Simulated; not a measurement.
# How λ of LaRh₃B₂ changes with the meshes

LaRh₃B₂, hexagonal, space group P6/mmm (No. 191), a = 5.438 Å and c = 3.127 Å. Computed with PBEsol. λ is the coupling constant of electrons and phonons, and the mesh of the coupling is the one on which the scattering of electrons was summed.

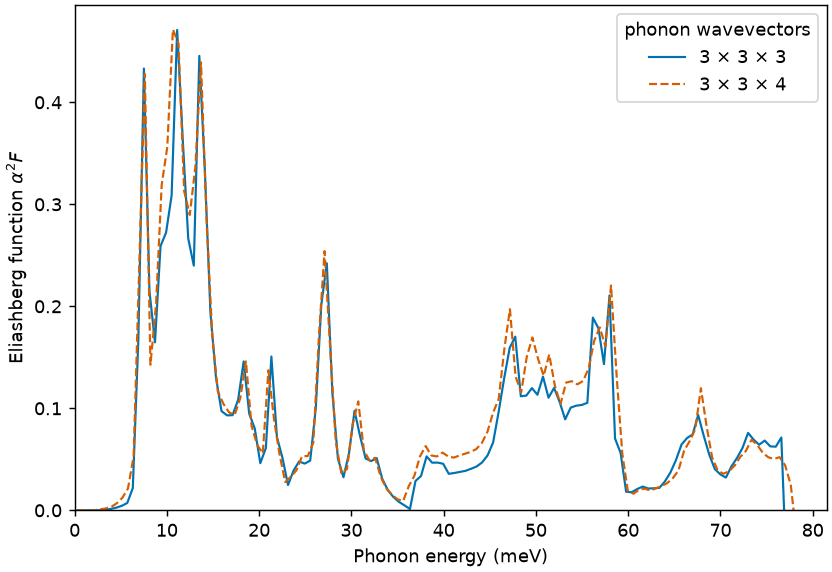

| phonon wavevectors | k-points | mesh of the coupling | λ | mean resistivity at 300 K (μΩ cm) |
| --- | --- | --- | --- | --- |
| 3 × 3 × 3 | 6 × 6 × 9 | 8 × 8 × 12 | 0.732 | 44.3 |
| 3 × 3 × 4 | 9 × 9 × 12 | 12 × 12 × 16 | 0.802 | 44.6 |

From the coarser to the finer set of meshes λ goes from 0.732 to 0.802, a change of 9.6 %. The meshes of electrons and phonons grow together, so the change belongs to both. Halving the mesh of the coupling within the last run changes λ by 3 %, so it is settled no better than that. How far the last value still is from that of endlessly fine meshes can't be read off these runs.

Run times and hardware (DFPT phonons and electron-phonon coupling, PBEsol, LaB2Rh3, 6 atoms, cutoff 420 eV), all on 1 × NVIDIA GB200 with 16 threads of Arm Neoverse V2, shared host:

| k-mesh | q-mesh | dense mesh | wall time |
| --- | --- | --- | --- |
| 6×6×9 | 3×3×3 | 8×8×12 | 38 s |
| 9×9×12 | 3×3×4 | 12×12×16 | 2.1 min |
